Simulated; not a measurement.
# Atomic motion in the optical modes of PtTe

PtTe in the trigonal space group R3̄m. The arrows show how the atoms move in one of the vibrations at the zone centre; half a period later all arrows turn round. Modes computed with PBEsol by linear response, at the computed lattice constants.

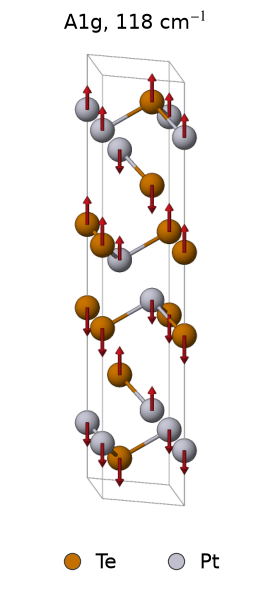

The A1g mode at 118 cm⁻¹: Pt has 52 % of the kinetic energy.

Cost of the run (DFPT phonons, PBEsol, TePt, 4 atoms, k-mesh 12×12×12, cutoff 420 eV): 8.9 s of wall time on 1 × NVIDIA GB200 with 16 threads of Arm Neoverse V2, shared host.
